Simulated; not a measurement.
Single-point calculation, with input and output: Al₄CN₄O

The run: single-point calculation of Al₄CN₄O (slab, 10 atoms in the cell). Method and program: DFT, r2SCAN, plane waves, PAW, no spin polarisation.

The structure derives from an entry of the Crystallography Open Database. Figures and captions count atoms from 1; the log counts them from 0 in places.

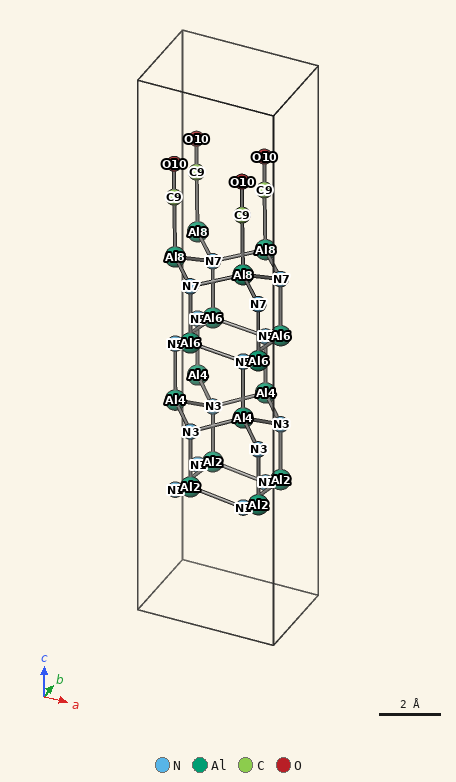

**Figure 1.** The structure as given in the input (ball-and-stick view of the 2 × 2 repeat of the cell, with the vacuum cut short, seen slightly off an axis; atoms are numbered from 1 in the order of the input).

The input
```yaml
crystal:
  lattice:
    - [3.1066653375, 0.0, 0.0]
    - [-1.5533326688, 2.6904511034, 0.0]
    - [0.0, 0.0, 28.2069797201]
  atoms:
    - { symbol: "N", position: [0.3333333333, 0.6666666666, 0.3013438548] }
    - { symbol: Al, position: [0.6666666667, 0.3333333333, 0.3222384159] }
    - { symbol: "N", position: [0.6666666667, 0.3333333333, 0.3895916021] }
    - { symbol: Al, position: [0.3333333333, 0.6666666666, 0.4104861633] }
    - { symbol: "N", position: [0.3331805428, 0.6665902714, 0.4792242976] }
    - { symbol: Al, position: [0.6665130738, 0.3332565369, 0.4976138817] }
    - { symbol: "N", position: [0.6657111279, 0.332855564, 0.5665584244] }
    - { symbol: Al, position: [0.3321524652, 0.6660762326, 0.5850174568] }
    - { symbol: C, position: [0.319528467, 0.6597642335, 0.6576052355] }
    - { symbol: O, position: [0.3183496561, 0.659174828, 0.6983097095] }
basis:
  ecutwfc: 500
  ecutrho_ratio: 8
kpoints:
  mp_grid: { grid: [9, 9, 1] }
hamiltonian:
  xc: r2scan
scf:
  occupations: { method: gaussian, width: 0.05 }
  algorithm: density_mixing
output:
  forces: true
  eigenvalues: true
efield:
  axis: 3
  dipole_correction: true
  ramp_width: 0.04
```

Launched with:
```bash
dft run input.yaml --threads 2 --pin off --max-ram 5120MiB --backend cpu --events-out ev --progress --plain --runs-dir out
```

Output
```
Engine: dft, aarch64-unknown-linux-gnu
Pseudopotentials: kind: paw
Pseudopotential: N, paw, valence charge 5, recommended cutoff 500 eV (meta_gga), N.paw
Pseudopotential: Al, paw, valence charge 3, recommended cutoff 500 eV (meta_gga), Al.paw
Pseudopotential: C, paw, valence charge 4, recommended cutoff 500 eV (meta_gga), C.paw
Pseudopotential: O, paw, valence charge 6, recommended cutoff 500 eV (meta_gga), O.paw
Functional definition: r2SCAN
  parameter k0 = 0.174
  parameter k1 = 0.065
  parameter a1 = 4.9479
  exchange = r2scan_x(k0 = k0, k1 = k1, a1 = a1)
  correlation = r2scan_c
Crystal: 10 atoms, lattice volume = 235.763 Å³
Basis set: ecut = 500 eV, 6007 PW (Γ), exchange–correlation on 144×144×1200 points (64 copies of the dense FFT grid, shifted against one another)
Bands: 31, of which v1, the nominal top of the filled ones, is band 21 counted from 1 (20 counted from 0)
Symmetry: 2 space group operations
Space group: Cm (ITA 8), of the structure as read, at distance tolerance 6.2e-5 Å
k-points: 25 of 81 (time reversal used)
Non-local potential: N, projectors of the file, l = 0: 2, l = 1: 2, l = 2: 1
Non-local potential: Al, projectors of the file, l = 0: 2, l = 1: 2, l = 2: 1
Non-local potential: C, projectors of the file, l = 0: 2, l = 1: 2, l = 2: 1
Non-local potential: O, projectors of the file, l = 0: 2, l = 1: 2, l = 2: 1
PAW form: soft (Blöchl's): semilocal exchange-correlation on the pseudo side does not see the compensation charge
PAW frozen core: N, regenerated for the run's functional (the file was generated under x = pbe(κ = 0.804, μ = 0.2195149727645171), c = pbe(β = 0.06672455060314922))
PAW frozen core: Al, regenerated for the run's functional (the file was generated under x = pbe(κ = 0.804, μ = 0.2195149727645171), c = pbe(β = 0.06672455060314922))
PAW frozen core: C, regenerated for the run's functional (the file was generated under x = pbe(κ = 0.804, μ = 0.2195149727645171), c = pbe(β = 0.06672455060314922))
PAW frozen core: O, regenerated for the run's functional (the file was generated under x = pbe(κ = 0.804, μ = 0.2195149727645171), c = pbe(β = 0.06672455060314922))
PAW one-centre angular grid: N, 302 points (default); XC on 160 Gauss nodes
PAW one-centre angular grid: Al, 302 points (default); XC on 160 Gauss nodes
PAW one-centre angular grid: C, 302 points (default); XC on 239 of its mesh's 2573 points in the sphere
PAW one-centre angular grid: O, 302 points (default); XC on 160 Gauss nodes
Initial density: superposition of atomic densities (neutral atoms: chi_scale 0, normalization atom), corrected by the library's trained network
Initial wavefunctions: pseudopotential atomic-orbital guess
Functional: x = r2scan, c = r2scan; τ floored in thin density (d = 2e-4 eV/Å³)
SCF iter   1: F=—  HF=-4529.332326 eV  |F-HF|=—  |Δ(HF+E_count)|=         —  Δρ=2.17e-2  dr2=2.13e1  dr2_τ=9.84e-1  ethr=1.77e-3  p=0.052 e·Å  D=3.99e-2 V/Å  ΔV_dip=-1.12 eV  dr2_dipole=1.31e1  V_vac-E_F(+/−)=6.15/7.27 eV  ⟨swp⟩=8.3  Hψ=4660  notcnv=0  defer=47
efield: sawtooth ramp at fractional position 0.9798 (placed from the atoms, in the widest stretch of the axis that holds none; the zero of the levels goes with the place), width 0.0400; the density the first Hamiltonian is built on has a dipole p = 0.052 e·Å; the dipole correction subtracts the counter field D = 3.99e-2 V/Å, which shifts the + side's vacuum level by -1.12 eV against the − side's; the planar-averaged density in the ramp window peaks in size at 1.1e-5 e/Å³
preconditioner: auto → Resta (q_TF=auto, 2.047 Å⁻¹)  ε∞=2.4  [insulator: Δε(μ)=0.452 eV  Ē_g=12.925 eV  σ=0.050 eV  W_gap=1.00  n_scr=18 (ndim 8)  ℏωp=15.3 eV  f_vac=0.504  D(μ)=0.00/eV (n_scr^D=0)  ε∞_Penn≈2.4  vacuum switching on, ρ_ref=1.2e-2 e/Å³]
SCF iter   2: F=—  HF=-4674.928962 eV  |F-HF|=—  |Δ(HF+E_count)|=    1.46e2  Δρ=2.77e-1  dr2=7.89e3  dr2_τ=1.38e1  ethr=1.77e-3  p=1.290 e·Å  D=9.90e-1 V/Å  ΔV_dip=-27.93 eV  dr2_dipole=7.51e3  V_vac-E_F(+/−)=-6.26/21.67 eV  ⟨swp⟩=22.3  Hψ=9488  notcnv=0  defer=129  recentre
preconditioner: auto → LDOS  [metal: Δε(μ)=0.006 eV  Ē_g=12.228 eV  σ=0.050 eV  W_gap=0.07  n_scr=18 (ndim 8)  ℏωp=14.5 eV  f_vac=0.506  D(μ)=5.50/eV (n_scr^D=18)  β→1.0]
SCF iter   3: F=—  HF=-4529.396444 eV  |F-HF|=—  |Δ(HF+E_count)|=    1.46e2  Δρ=1.97e-2  dr2=1.92e1  dr2_τ=1.92e-2  ethr=1.77e-3  p=0.075 e·Å  D=5.77e-2 V/Å  ΔV_dip=-1.63 eV  dr2_dipole=1.17e1  V_vac-E_F(+/−)=5.99/7.61 eV  ⟨swp⟩=9.5  Hψ=4286  notcnv=0  defer=101
SCF iter   4: F=—  HF=-4529.397983 eV  |F-HF|=—  |Δ(HF+E_count)|=   1.54e-3  Δρ=2.72e-2  dr2=2.44e1  dr2_τ=1.94e-1  ethr=1.77e-3  p=0.084 e·Å  D=6.45e-2 V/Å  ΔV_dip=-1.82 eV  dr2_dipole=1.48e1  V_vac-E_F(+/−)=6.12/7.94 eV  ⟨swp⟩=4.5  Hψ=1241  notcnv=0  defer=103
SCF iter   5: F=—  HF=-4529.210377 eV  |F-HF|=—  |Δ(HF+E_count)|=   1.88e-1  Δρ=1.14e-2  dr2=2.88e0  dr2_τ=3.42e-3  ethr=1.77e-3  p=0.091 e·Å  D=6.98e-2 V/Å  ΔV_dip=-1.97 eV  dr2_dipole=1.70e0  V_vac-E_F(+/−)=5.85/7.83 eV  ⟨swp⟩=3.0  Hψ=1112  notcnv=0  defer=98
SCF iter   6: F=—  HF=-4529.196642 eV  |F-HF|=—  |Δ(HF+E_count)|=   1.37e-2  Δρ=3.78e-3  dr2=5.19e-1  dr2_τ=5.40e-3  ethr=1.77e-3  p=0.104 e·Å  D=7.96e-2 V/Å  ΔV_dip=-2.24 eV  dr2_dipole=3.28e-1  V_vac-E_F(+/−)=5.52/7.77 eV  ⟨swp⟩=1.9  Hψ=739  notcnv=0  defer=96
SCF iter   7: F=—  HF=-4529.204450 eV  |F-HF|=—  |Δ(HF+E_count)|=   7.81e-3  Δρ=8.60e-3  dr2=3.15e0  dr2_τ=1.55e-2  ethr=1.24e-3  p=0.114 e·Å  D=8.78e-2 V/Å  ΔV_dip=-2.48 eV  dr2_dipole=1.91e0  V_vac-E_F(+/−)=5.37/7.85 eV  ⟨swp⟩=1.8  Hψ=997  notcnv=0  defer=97  recentre
SCF iter   8: F=—  HF=-4529.251998 eV  |F-HF|=—  |Δ(HF+E_count)|=   4.75e-2  Δρ=1.03e-2  dr2=5.28e0  dr2_τ=1.84e-2  ethr=1.24e-3  p=0.121 e·Å  D=9.28e-2 V/Å  ΔV_dip=-2.62 eV  dr2_dipole=3.24e0  V_vac-E_F(+/−)=5.19/7.81 eV  ⟨swp⟩=2.8  Hψ=777  notcnv=0  defer=100
SCF iter   9: F=—  HF=-4529.213048 eV  |F-HF|=—  |Δ(HF+E_count)|=   3.89e-2  Δρ=9.03e-3  dr2=3.89e0  dr2_τ=1.12e-2  ethr=1.24e-3  p=0.123 e·Å  D=9.42e-2 V/Å  ΔV_dip=-2.66 eV  dr2_dipole=2.40e0  V_vac-E_F(+/−)=5.15/7.81 eV  ⟨swp⟩=2.0  Hψ=1017  notcnv=0  defer=92
SCF iter  10: F=—  HF=-4529.207491 eV  |F-HF|=—  |Δ(HF+E_count)|=   5.56e-3  Δρ=8.66e-3  dr2=3.64e0  dr2_τ=1.51e-2  ethr=1.24e-3  p=0.129 e·Å  D=9.89e-2 V/Å  ΔV_dip=-2.79 eV  dr2_dipole=2.25e0  V_vac-E_F(+/−)=5.12/7.91 eV  ⟨swp⟩=2.2  Hψ=727  notcnv=0  defer=94
SCF iter  11: F=—  HF=-4529.195558 eV  |F-HF|=—  |Δ(HF+E_count)|=   1.19e-2  Δρ=3.95e-3  dr2=7.41e-1  dr2_τ=2.48e-4  ethr=1.24e-3  p=0.125 e·Å  D=9.62e-2 V/Å  ΔV_dip=-2.71 eV  dr2_dipole=4.56e-1  V_vac-E_F(+/−)=5.19/7.90 eV  ⟨swp⟩=2.1  Hψ=1005  notcnv=0  defer=90
SCF iter  12: F=—  HF=-4529.193763 eV  |F-HF|=—  |Δ(HF+E_count)|=   1.79e-3  Δρ=4.76e-4  dr2=5.04e-3  dr2_τ=6.78e-5  ethr=1.24e-3  p=0.125 e·Å  D=9.58e-2 V/Å  ΔV_dip=-2.70 eV  dr2_dipole=2.94e-3  V_vac-E_F(+/−)=5.19/7.89 eV  ⟨swp⟩=1.5  Hψ=699  notcnv=0  defer=92
SCF iter  13: F=—  HF=-4529.194624 eV  |F-HF|=—  |Δ(HF+E_count)|=   8.60e-4  Δρ=2.45e-3  dr2=2.95e-1  dr2_τ=1.05e-3  ethr=1.20e-5  p=0.126 e·Å  D=9.66e-2 V/Å  ΔV_dip=-2.73 eV  dr2_dipole=1.81e-1  V_vac-E_F(+/−)=5.17/7.90 eV  ⟨swp⟩=1.8  Hψ=742  notcnv=0  defer=92
SCF iter  14: F=—  HF=-4529.193768 eV  |F-HF|=—  |Δ(HF+E_count)|=   8.56e-4  Δρ=2.02e-4  dr2=1.67e-3  dr2_τ=1.42e-5  ethr=1.20e-5  p=0.125 e·Å  D=9.60e-2 V/Å  ΔV_dip=-2.71 eV  dr2_dipole=9.83e-4  V_vac-E_F(+/−)=5.19/7.89 eV  ⟨swp⟩=1.1  Hψ=713  notcnv=0  defer=90
SCF iter  15: F=—  HF=-4529.193794 eV  |F-HF|=—  |Δ(HF+E_count)|=   2.60e-5  Δρ=3.87e-4  dr2=7.65e-3  dr2_τ=3.39e-5  ethr=3.96e-6  p=0.125 e·Å  D=9.59e-2 V/Å  ΔV_dip=-2.70 eV  dr2_dipole=4.78e-3  V_vac-E_F(+/−)=5.19/7.89 eV  ⟨swp⟩=1.0  Hψ=686  notcnv=0  defer=90  recentre
SCF iter  16: F=—  HF=-4529.193770 eV  |F-HF|=—  |Δ(HF+E_count)|=   2.35e-5  Δρ=4.42e-5  dr2=9.21e-5  dr2_τ=6.01e-7  ethr=3.96e-6  p=0.125 e·Å  D=9.60e-2 V/Å  ΔV_dip=-2.71 eV  dr2_dipole=5.93e-5  V_vac-E_F(+/−)=5.19/7.89 eV  ⟨swp⟩=1.0  Hψ=685  notcnv=0  defer=90
SCF iter  17: F=—  HF=-4529.193779 eV  |F-HF|=—  |Δ(HF+E_count)|=   8.60e-6  Δρ=1.86e-5  dr2=1.23e-5  dr2_τ=1.97e-8  ethr=2.19e-7  p=0.125 e·Å  D=9.60e-2 V/Å  ΔV_dip=-2.71 eV  dr2_dipole=7.66e-6  V_vac-E_F(+/−)=5.19/7.89 eV  ⟨swp⟩=1.2  Hψ=725  notcnv=0  defer=90
SCF iter  18: F=—  HF=-4529.193779 eV  |F-HF|=—  |Δ(HF+E_count)|=   2.08e-8  Δρ=1.85e-5  dr2=1.20e-5  dr2_τ=6.35e-8  ethr=2.92e-8  p=0.125 e·Å  D=9.61e-2 V/Å  ΔV_dip=-2.71 eV  dr2_dipole=6.59e-6  V_vac-E_F(+/−)=5.18/7.89 eV  ⟨swp⟩=1.4  Hψ=739  notcnv=0  defer=90
SCF iter  19: F=—  HF=-4529.193779 eV  |F-HF|=—  |Δ(HF+E_count)|=   6.35e-8  Δρ=1.08e-5  dr2=2.51e-6  dr2_τ=3.12e-9  ethr=2.87e-8  p=0.125 e·Å  D=9.61e-2 V/Å  ΔV_dip=-2.71 eV  dr2_dipole=1.17e-6  V_vac-E_F(+/−)=5.18/7.89 eV  ⟨swp⟩=1.0  Hψ=685  notcnv=0  defer=90
SCF iter  20: F=—  HF=-4529.193779 eV  |F-HF|=—  |Δ(HF+E_count)|=   4.98e-8  Δρ=5.31e-6  dr2=4.80e-7  dr2_τ=1.15e-9  ethr=5.98e-9  p=0.125 e·Å  D=9.61e-2 V/Å  ΔV_dip=-2.71 eV  dr2_dipole=1.63e-7  V_vac-E_F(+/−)=5.18/7.89 eV  ⟨swp⟩=1.2  Hψ=690  notcnv=0  defer=90
SCF iter  21: F=-4529.193779 eV  HF=-4529.193779 eV  |F-HF|=8.66e-8  |Δ(HF+E_count)|=   2.08e-8  Δρ=2.01e-6  dr2=6.25e-8  dr2_τ=3.99e-10  ethr=2.38e-10  p=0.125 e·Å  D=9.61e-2 V/Å  ΔV_dip=-2.71 eV  dr2_dipole=3.03e-8  V_vac-E_F(+/−)=5.18/7.89 eV  ⟨swp⟩=25.0  Hψ=6893  notcnv=0
SCF 1 converged in 21 iterations: F = -4529.193779 eV  dr2 = 6.25e-8
  greatest PAW one-centre occupation: 0.897 electrons in one spin orbital (limit 2), on the O atom at site 9 (counted from 0), in its partial waves of l = 0
```

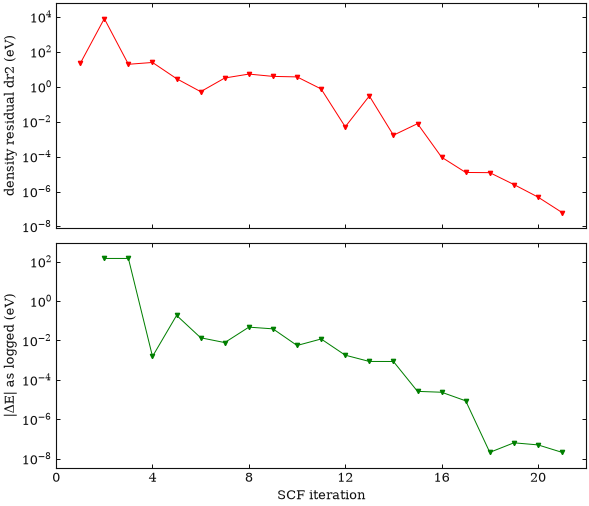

**Figure 2.** Convergence of the self-consistent field: density residual dr2 and size of the energy change against the SCF iteration. The residual falls unevenly and jumps up by a factor of two or more 4 times on the way down.

```
SCF converged after 21 iterations
Free energy (F): -4529.193779 eV
Harris-Foulkes:  -4529.193779 eV  (|F-HF|=8.66e-8)
Internal energy: -4529.179739 eV  (E = F + TS)
E sigma→0 (E₀):  -4529.186759 eV
Entropy (-TS):   -0.014040 eV (-1.404 meV/atom)
Fermi energy:    -0.091846 eV
Dipole field:    D = 0.095843 V/Å  (p = 0.124875 e·Å, saw-weighted, corrected)
Work function:   Φ+ = 5.1871 eV   Φ− = 7.8906 eV
Levels:          The Fermi level and band energies are counted from a zero that moves with the ramp; work functions are not
--- Per-component energies (eV) ---
  E_band       = -343.145339
  E_kinetic    = 895.022511
  E_local      = -26863.338786  (includes V_loc(G=0)·N_el)
  E_nonlocal   = 293.766561
  E_hartree    = 13035.269931
  E_xc         = -509.455935
  E_vxc        = -639.960832  (∫ρ·V_xc dr)
  E_paw        = -2669.609926  (= ΣΔE_a)
  E_vpaw       = -136.347689  (= ΣTr[D̂ρ^β])
  E_aug_tail   = 0.000039  (compensation charges beyond the density's cutoff)
  E_vtau       = 37.054749  (kinetic-family band-sum trace: ∫τ·v_τ [+ j·A + Jᵃ·Aᵃ] dr)
  E_efield     = 0.005984  (sawtooth field / dipole correction)
  E_vefield    = 0.127641  (∫n·V_field dr)
  E_ewald      = 11289.575287
  E_core_change = -0.415405  (= ΣΔE_core)
  E_smearing   = -0.014040  (= −TS)
  E_closure    = -0.000000  (closes the sum)
  Σ components = -4529.193779   (vs F -4529.193779, Δ=0.00e0)
--- Forces (eV/Å), atoms counted from 1 ---
  atom   1  N     -0.00019543    -0.00011283     2.25590198
  atom   2  Al    -0.00008406    -0.00004853    -2.75000615
  atom   3  N      0.00005418     0.00003128     1.57396757
  atom   4  Al    -0.00087388    -0.00050453    -1.08551380
  atom   5  N     -0.00016430    -0.00009486     0.00465929
  atom   6  Al    -0.00260971    -0.00150672    -0.00316144
  atom   7  N      0.00160251     0.00092521    -0.00047364
  atom   8  Al    -0.00784815    -0.00453113    -0.00051229
  atom   9  C      0.01188048     0.00685920     0.00389653
  atom  10  O     -0.00175588    -0.00101376     0.00129274
  max |Σ_I F_I| component: 5.08e-5 eV/Å
--- Band table (eV; the first three rows and the last of 25) ---
  k-point 0: bands = ["-26.4248", "-18.3472", "-17.3454", "-16.2867", "-14.0921", "-11.7139", "-9.0149", "-7.2594", "-7.0492", "-7.0407", "-5.2990", "-3.6449", "-3.6435", "-3.4137", "-3.0584", "-3.0573", "-1.9426", "-1.9425", "-0.7389", "-0.0123", "-0.0123", "2.9515", "2.9705", "2.9759", "4.4061", "5.1342", "5.5794", "5.8710", "6.6719", "7.2060", "7.9426"]
  k-point 1: bands = ["-26.3967", "-18.1985", "-17.2155", "-16.1643", "-13.9743", "-11.6187", "-8.9594", "-7.2957", "-7.0944", "-7.0818", "-5.3114", "-4.2908", "-3.7918", "-3.6152", "-3.4029", "-3.1597", "-2.5206", "-2.0573", "-0.7204", "-0.4670", "-0.1128", "2.4103", "2.8786", "3.5213", "4.8125", "5.4095", "6.0845", "6.2025", "6.9227", "7.4755", "7.7911"]
  k-point 2: bands = ["-26.3246", "-17.7835", "-16.8644", "-15.8331", "-13.6574", "-11.3679", "-8.8508", "-7.6467", "-7.2079", "-6.9442", "-5.8150", "-5.3672", "-4.4004", "-4.1274", "-4.0794", "-3.4117", "-3.1004", "-2.3300", "-1.7933", "-0.3671", "-0.3551", "1.2834", "2.6522", "4.4223", "5.0770", "6.0167", "6.2747", "6.7309", "7.1093", "7.4959", "7.8355"]
  k-point 24: bands = ["-26.1707", "-16.6074", "-16.0549", "-15.0156", "-12.8946", "-10.8093", "-8.9146", "-8.5713", "-7.6664", "-7.5828", "-7.1362", "-6.4467", "-5.2167", "-5.1075", "-4.6466", "-4.2132", "-4.0337", "-3.2588", "-2.7308", "-1.1999", "-0.3657", "-0.1053", "1.8211", "3.9923", "4.6008", "5.0570", "6.5220", "7.2115", "8.1348", "8.4684", "8.6195"]
```

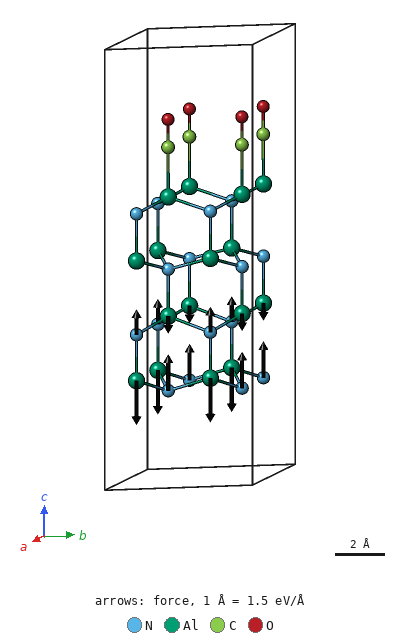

**Figure 3.** Forces on the atoms as black arrows (ball-and-stick view of the 2 × 2 repeat of the cell, with the vacuum cut short, seen slightly off an axis); the smallest are left out. The largest act on Al2 (2.75 eV/Å); N1 (2.26 eV/Å); N3 (1.57 eV/Å); Al4 (1.09 eV/Å). Atoms are counted from 1 in the order of the input and aren't labelled in the picture. The geometry is not a stationary point of this energy.

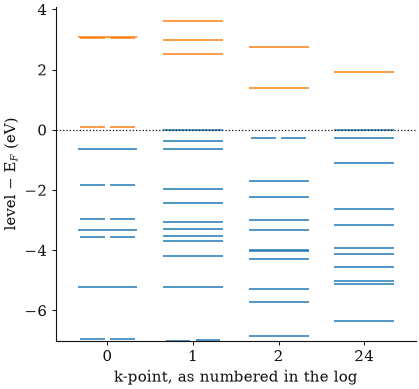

**Figure 4.** Kohn–Sham levels near the Fermi level (dotted) at the few k-points that the log prints; levels within 0.02 eV of each other stand side by side. The system is metallic on the full mesh.

Results in brief

- outcome: converged
- electrons treated: 42
- free energy: −4529.1938 eV
- Fermi energy: −0.092 eV
- gap on the k-point mesh: none (metallic)
- largest force (length of the vector): 2.750 eV/Å
- hardware: 2 threads of Arm Neoverse V1, 24 GiB of memory available, shared host
- wall time: 61 s (CPU time 2 min)
- peak memory: 2.2 GiB

Notes

Settings chosen away from the usual ones: scf.algorithm set to density_mixing; basis.ecutrho_ratio set to 8.
